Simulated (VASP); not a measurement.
# Geometry relaxation, with input and output: C (part 1 of 2)

The run: geometry relaxation of C (P6₃/mmc, 4 atoms in the cell). Method and program: Kohn-Sham DFT of a periodic cell, PBE, VASP PAW PBE potentials, recommended, no spin polarisation (VASP 6.6.1).

The structure derives from an entry of the Crystallography Open Database. It belongs to a series of runs on one base structure; here: volume × 0.880.

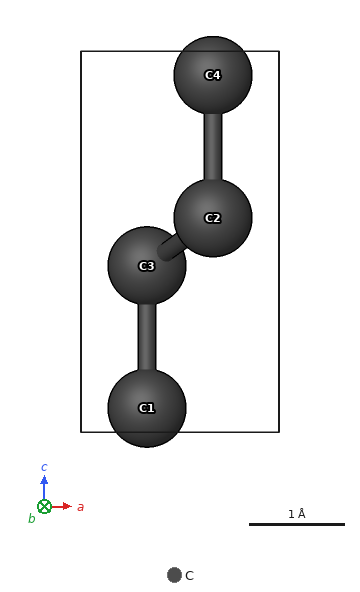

**Figure 1.** The input geometry (ball-and-stick view of the cell of the calculation, along the b axis; atoms are numbered from 1 in the order of the input). Near neighbours in the crystal (not all of them lie inside the picture): C has 4 C at 1.48 to 1.50 Å.

INCAR
```
SYSTEM = C
ALGO = Fast
EDIFF = 1E-7
EDIFFG = -0.01
ENCUT = 600
GGA = PE
IBRION = 2
ISIF = 4
ISMEAR = 0
LASPH = .True.
LCHARG = .False.
LREAL = .False.
LWAVE = .False.
NELM = 60
NSW = 60
PREC = Accurate
SIGMA = 0.05
```

KPOINTS
```
k-points
0
Gamma
  18 18 10
  0 0 0
```

POSCAR
```
C
1.0
    2.4062721985      0.0000000000      0.0000000000
   -1.2031360992      2.0838928523      0.0000000000
    0.0000000000      0.0000000000      4.0076954626
C
4
Direct
    0.3333333333      0.6666666667      0.0630530712
    0.6666666667      0.3333333333      0.5630530712
    0.3333333333      0.6666666667      0.4369469288
    0.6666666667      0.3333333333      0.9369469288
```

Command:
```bash
cat potpaw_PBE.64/C/POTCAR > POTCAR
mpirun -np 1 vasp_std > vasp.out
```

OSZICAR
```
N       E                     dE             d eps       ncg     rms          rms(c)
DAV:   1     0.403829405475E+02    0.40383E+02   -0.97167E+03  5336   0.147E+03
DAV:   2    -0.350232735845E+02   -0.75406E+02   -0.69335E+02  7720   0.240E+02
DAV:   3    -0.375154803863E+02   -0.24922E+01   -0.24754E+01  6936   0.408E+01
DAV:   4    -0.375343763402E+02   -0.18896E-01   -0.18880E-01  6424   0.403E+00
DAV:   5    -0.375346564961E+02   -0.28016E-03   -0.28008E-03  6924   0.428E-01    0.913E+00
RMM:   6    -0.361712866442E+02    0.13634E+01   -0.81737E-01  5328   0.770E+00    0.542E+00
RMM:   7    -0.357137739053E+02    0.45751E+00   -0.12680E+00  5328   0.101E+01    0.128E+00
RMM:   8    -0.357224694780E+02   -0.86956E-02   -0.70977E-02  5328   0.291E+00    0.210E-01
RMM:   9    -0.357232096458E+02   -0.74017E-03   -0.13667E-02  5348   0.113E+00    0.108E-01
RMM:  10    -0.357233054370E+02   -0.95791E-04   -0.19827E-03  5344   0.423E-01    0.411E-02
RMM:  11    -0.357233374277E+02   -0.31991E-04   -0.44005E-04  5397   0.176E-01    0.522E-03
RMM:  12    -0.357233439139E+02   -0.64862E-05   -0.60605E-05  5371   0.691E-02    0.873E-03
RMM:  13    -0.357233471558E+02   -0.32418E-05   -0.14537E-05  5351   0.275E-02    0.721E-03
RMM:  14    -0.357233464579E+02    0.69782E-06   -0.23351E-06  5097   0.119E-02    0.120E-03
RMM:  15    -0.357233466260E+02   -0.16808E-06   -0.73709E-07  4112   0.520E-03    0.561E-04
RMM:  16    -0.357233467146E+02   -0.88620E-07   -0.12566E-07  3599   0.226E-03
   1 F= -.35723347E+02 E0= -.35723347E+02  d E =-.357233E+02
       N       E                     dE             d eps       ncg     rms          rms(c)
DAV:   1    -0.357225055121E+02    0.84111E-03   -0.78553E-02  6356   0.270E+00    0.414E-02
RMM:   2    -0.357225485098E+02   -0.42998E-04   -0.57851E-04  5333   0.237E-01    0.267E-02
RMM:   3    -0.357225467115E+02    0.17982E-05   -0.78124E-05  5333   0.863E-02    0.391E-03
RMM:   4    -0.357225475229E+02   -0.81134E-06   -0.10921E-05  5384   0.289E-02    0.262E-03
RMM:   5    -0.357225477490E+02   -0.22610E-06   -0.21367E-06  5178   0.120E-02    0.526E-04
RMM:   6    -0.357225477932E+02   -0.44242E-07   -0.43683E-07  4064   0.473E-03
   2 F= -.35722548E+02 E0= -.35722548E+02  d E =0.798921E-03
       N       E                     dE             d eps       ncg     rms          rms(c)
DAV:   1    -0.357234184443E+02   -0.87070E-03   -0.44472E-02  5864   0.204E+00    0.311E-02
RMM:   2    -0.357234431172E+02   -0.24673E-04   -0.32698E-04  5330   0.179E-01    0.201E-02
RMM:   3    -0.357234422337E+02    0.88340E-06   -0.43944E-05  5333   0.650E-02    0.298E-03
RMM:   4    -0.357234426786E+02   -0.44487E-06   -0.60154E-06  5374   0.217E-02    0.189E-03
RMM:   5    -0.357234427994E+02   -0.12081E-06   -0.11727E-06  4973   0.899E-03    0.404E-04
RMM:   6    -0.357234428198E+02   -0.20411E-07   -0.23343E-07  3860   0.350E-03
   3 F= -.35723443E+02 E0= -.35723443E+02  d E =-.961052E-04
       N       E                     dE             d eps       ncg     rms          rms(c)
DAV:   1    -0.357234574195E+02   -0.14620E-04   -0.14807E-03  6736   0.378E-01    0.265E-02
RMM:   2    -0.357234431965E+02    0.14223E-04   -0.35753E-05  5328   0.602E-02    0.152E-02
RMM:   3    -0.357234359201E+02    0.72764E-05   -0.17217E-05  5328   0.363E-02    0.139E-03
RMM:   4    -0.357234359762E+02   -0.56086E-07   -0.83700E-07  5247   0.102E-02
   4 F= -.35723436E+02 E0= -.35723436E+02  d E =0.684363E-05
       N       E                     dE             d eps       ncg     rms          rms(c)
DAV:   1    -0.357234575205E+02   -0.21600E-04   -0.49823E-04  6216   0.219E-01    0.154E-02
RMM:   2    -0.357234527739E+02    0.47466E-05   -0.11465E-05  5328   0.341E-02    0.881E-03
RMM:   3    -0.357234503632E+02    0.24106E-05   -0.56039E-06  5328   0.207E-02    0.808E-04
RMM:   4    -0.357234503779E+02   -0.14610E-07   -0.26421E-07  3927   0.577E-03
   5 F= -.35723450E+02 E0= -.35723450E+02  d E =-.755802E-05
```

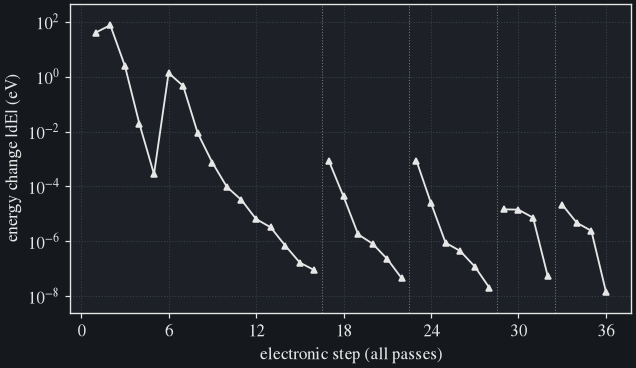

**Figure 2.** Convergence of the self-consistent field: energy change |dE| against the electronic step. Each stretch between dotted lines is the SCF of one geometry step of a relaxation. The 5 ionic steps take 4 to 16 electronic steps each. The density is held fixed in the first few steps, and dE rises again when its update begins.

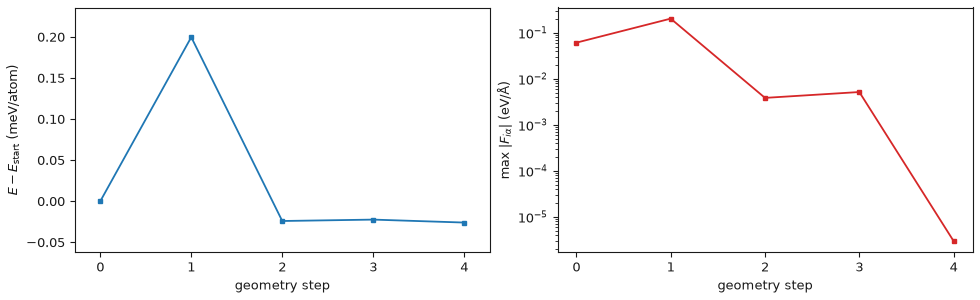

**Figure 3.** Progress of the relaxation, step by step (steps are counted from 0). No atom moves by more than 0.005 Å relative to the cell. The space group stays P6_3/mmc (No. 194). Over 4 geometry steps the energy falls by next to nothing (0.0 meV per atom). The largest force component goes from 0.061 to under 0.0001 eV/Å. (Atoms are counted from 1 in the order of the input.)

Parts of OUTCAR
```
SYSTEM = C
   EDIFF = 1E-7
   EDIFFG = -0.01
   ENCUT = 600
   GGA = PE
   IBRION = 2
   ISIF = 4
   ISMEAR = 0
   LASPH = .True.
   LREAL = .False.
   NELM = 60
   NSW = 60
   PREC = Accurate

 ion  position               nearest neighbor table
   1  0.333  0.667  0.063-   4 1.48   4 1.48   4 1.48   3 1.50
   2  0.667  0.333  0.563-   3 1.48   3 1.48   3 1.48   4 1.50
   3  0.333  0.667  0.437-   2 1.48   2 1.48   2 1.48   1 1.50
   4  0.667  0.333  0.937-   1 1.48   1 1.48   1 1.48   2 1.50

  LATTYP: Found a hexagonal cell.
 ALAT       =     2.4062721985
 C/A-ratio  =     1.6655204117

  Lattice vectors:

 A1 = (   2.4062721985,   0.0000000000,   0.0000000000)
 A2 = (  -1.2031360992,   2.0838928523,   0.0000000000)
 A3 = (   0.0000000000,   0.0000000000,   4.0076954626)

Analysis of symmetry for initial positions (statically):
=====================================================================
 Subroutine PRICEL returns:
 Original cell was already a primitive cell.

 Routine SETGRP: Setting up the symmetry group for a
 hexagonal supercell.

 Subroutine GETGRP returns: Found 24 space group operations
 (whereof 12 operations were pure point group operations)
 out of a pool of 24 trial point group operations.

The static configuration has the point symmetry D_3d.
 The point group associated with its full space group is D_6h.

Analysis of symmetry for dynamics (positions and initial velocities):
=====================================================================
 Subroutine PRICEL returns:
 Original cell was already a primitive cell.

 Routine SETGRP: Setting up the symmetry group for a
 hexagonal supercell.

 Subroutine GETGRP returns: Found 24 space group operations
 (whereof 12 operations were pure point group operations)
 out of a pool of 24 trial point group operations.

The dynamic configuration has the point symmetry D_3d.
 The point group associated with its full space group is D_6h.

 Subroutine INISYM returns: Found 24 space group operations
 (whereof 12 operations are pure point group operations),
 and found     1 'primitive' translations

----------------------------------------------------------------------------------------

                                     Primitive cell

  volume of cell :      20.0962

  direct lattice vectors                    reciprocal lattice vectors
     2.406272198  0.000000000  0.000000000     0.415580582  0.239935561  0.000000000
    -1.203136099  2.083892852  0.000000000     0.000000000  0.479871121  0.000000000
     0.000000000  0.000000000  4.007695463     0.000000000  0.000000000  0.249519957

  length of vectors
     2.406272198  2.406272198  4.007695463     0.479871121  0.479871121  0.249519957

  position of ions in fractional coordinates (direct lattice)
     0.333333333  0.666666667  0.063053071
     0.666666667  0.333333333  0.563053071
     0.333333333  0.666666667  0.436946929
     0.666666667  0.333333333  0.936946929

  ion indices of the primitive-cell ions
   primitive index   ion index
                 1           1
                 2           2
                 3           3
                 4           4

----------------------------------------------------------------------------------------

 KPOINTS: k-points

Automatic generation of k-mesh.
 Grid dimensions read from file:
 generate k-points for:   18   18   10

 Generating k-lattice:

  Cartesian coordinates                     Fractional coordinates (reciprocal lattice)
     0.023087810  0.013329753  0.000000000     0.055555556  0.000000000  0.000000000
     0.000000000  0.026659507  0.000000000     0.000000000  0.055555556  0.000000000
     0.000000000  0.000000000  0.024951996     0.000000000  0.000000000  0.100000000

  Length of vectors
     0.026659507  0.026659507  0.024951996

  Shift w.r.t. Gamma in fractional coordinates (k-lattice)
     0.000000000  0.000000000  0.000000000

 Subroutine IBZKPT returns following result:
 ===========================================

 Found    222 irreducible k-points:

 Following reciprocal coordinates:
            Coordinates               Weight
  0.000000  0.000000  0.000000      1.000000
  0.055556 -0.000000  0.000000      6.000000
  0.111111 -0.000000  0.000000      6.000000
  0.166667  0.000000  0.000000      6.000000
  0.222222  0.000000  0.000000      6.000000
  0.277778  0.000000  0.000000      6.000000
  0.333333  0.000000  0.000000      6.000000
  0.388889  0.000000  0.000000      6.000000
  0.444444  0.000000  0.000000      6.000000
  0.500000 -0.000000  0.000000      3.000000
  0.055556  0.055556  0.000000      6.000000
  0.111111  0.055556  0.000000     12.000000
  0.166667  0.055556  0.000000     12.000000
  0.222222  0.055556  0.000000     12.000000
  0.277778  0.055556  0.000000     12.000000
  0.333333  0.055556  0.000000     12.000000
  0.388889  0.055556  0.000000     12.000000
  0.444444  0.055556  0.000000     12.000000
  0.111111  0.111111  0.000000      6.000000
  0.166667  0.111111  0.000000     12.000000
  0.222222  0.111111  0.000000     12.000000
  0.277778  0.111111  0.000000     12.000000
  0.333333  0.111111  0.000000     12.000000
  0.388889  0.111111  0.000000     12.000000
 [... further k-points ...]
   k-points           NKPTS =    222   k-points in BZ     NKDIM =    222   number of bands    NBANDS=     12
   number of dos      NEDOS =    301   number of ions     NIONS =      4
   total plane-waves  NPLWV =  12800
   dimension x,y,z NGX =    20 NGY =   20 NGZ =   32
   dimension x,y,z NGXF=    40 NGYF=   40 NGZF=   64
   ions per type =               4
   NGX,Y,Z   is equivalent  to a cutoff of  13.82, 13.82, 13.27 a.u.
   NGXF,Y,Z  is equivalent  to a cutoff of  27.64, 27.64, 26.55 a.u.
 SYSTEM =  C
   PREC   = accura    normal or accurate (medium, high low for compatibility)
   ISTART =      0    job   : 0-new  1-cont  2-samecut
   ICHARG =      2    charge: 1-file 2-atom 10-const
   ISPIN  =      1    spin polarized calculation?
   LNONCOLLINEAR =      F non collinear calculations
   LSORBIT =      F    spin-orbit coupling
   LASPH  =      T    aspherical Exc in radial PAW
   ENCUT  =  600.0 eV  44.10 Ry    6.64 a.u.   4.81  4.81  8.00*2*pi/ulx,y,z
   NELM   =     60;   NELMIN=  2; NELMDL= -5     # of ELM steps
   EDIFF  = 0.1E-06   stopping-criterion for ELM
   LREAL  =      F    real-space projection
   EDIFFG = -.1E-01   stopping-criterion for IOM
   NSW    =     60    number of steps for IOM
   IBRION =      2    ionic relax: 0-MD 1-quasi-New 2-CG
   NFREE  =      1    steps in history (QN), initial steepest desc. (CG)
   ISIF   =      4    stress and relaxation
   ISYM   =      2    0-nonsym 1-usesym 2-fastsym
   POTIM  = 0.5000    time-step for ionic-motion
   TEBEG  =    0.0;   TEEND  =   0.0 temperature during run
   PSTRESS=    0.0 pullay stress
   NELECT =      16.0000    total number of electrons
   NUPDOWN=      -1.0000    fix difference up-down
   EMIN   =  10.00;   EMAX   =-10.00  energy-range for DOS
   EFERMI =   0.00;   METHOD = LEGACY
   ISMEAR =     0;   SIGMA  =   0.05  broadening in eV -4-tet -1-fermi 0-gaus
   EFERMI_NEDOS =   21; number of points for ismear=-14 and -15
   IALGO  =     68    algorithm
   IMIX   =      4    mixing-type and parameters
     AMIX     =   0.40;   BMIX     =  1.00
     AMIX_MAG =   1.60;   BMIX_MAG =  1.00
  volume/ion in A,a.u.               =       5.02        33.90
  Fermi-wavevector in a.u.,A,eV,Ry     =   1.517318  2.867315 31.324056  2.302253
  Thomas-Fermi vector in A             =   2.626589
   LORBIT       =      0    0 simple, 1 ext, 2 COOP (PROOUT), +10 PAW based schemes
   GGA     = PE    functional components
   LHFCALC =     F    Hartree Fock is set to
   AEXX    =    0.0000 exact exchange contribution
   IVDW    =     0    specifies the selected vdW correction
   LEPSILON=     F    determine dielectric tensor
   LRPA    =     F    only Hartree local field effects (RPA)
 conjugate gradient relaxation of ions
 non-spin polarized calculation
 RMM-DIIS sequential band-by-band and
 Gauss-broadening in eV      SIGMA  =   0.05
  energy-cutoff  :      600.00
  volume of cell :       20.10
 maximum number of plane-waves:       684
 NGX is ok and might be reduce to    20
   NGX =  9   NGY =  9   NGZ = 17

--------------------------------------- Ionic step        1  -------------------------------------------

 number of electron      16.0000001 magnetization

 Free energy of the ion-electron system (eV)
  ---------------------------------------------------
  ext. energy  EPLUGINS =         0.00000000
  ---------------------------------------------------
  free energy    TOTEN  =       -35.72334671 eV

  energy without entropy =      -35.72334671  energy(sigma->0) =      -35.72334671

------------------------ aborting loop because EDIFF is reached ----------------------------------------

  FORCE on cell =-STRESS in cart. coord.  units (eV):
  Direction    XX          YY          ZZ          XY          YZ          ZX
  --------------------------------------------------------------------------------------
  -------------------------------------------------------------------------------------
  Total        8.8036940      8.8036939      8.8849757      0.0000000      0.0000000     -0.0000000
  in kB      701.8764447    701.8764447    708.3566528      0.0000000      0.0000000     -0.0000000
  external PRESSURE =     704.0365141 kB  Pullay stress =       0.0000000 kB

 VOLUME and BASIS-vectors are now :
 -----------------------------------------------------------------------------
  energy-cutoff  :      600.00
  volume of cell :       20.10
      direct lattice vectors                 reciprocal lattice vectors
     2.406272198  0.000000000  0.000000000     0.415580582  0.239935561  0.000000000
    -1.203136099  2.083892852  0.000000000     0.000000000  0.479871121  0.000000000
     0.000000000  0.000000000  4.007695463     0.000000000  0.000000000  0.249519957

 POSITION                                       TOTAL-FORCE (eV/Angst)
```

Cost: the PBE cell relaxation behind this (4 atoms in its input) took 86 s of wall time on one MPI rank of Intel Xeon Platinum 8488C (Sapphire Rapids). The host was shared with other jobs.
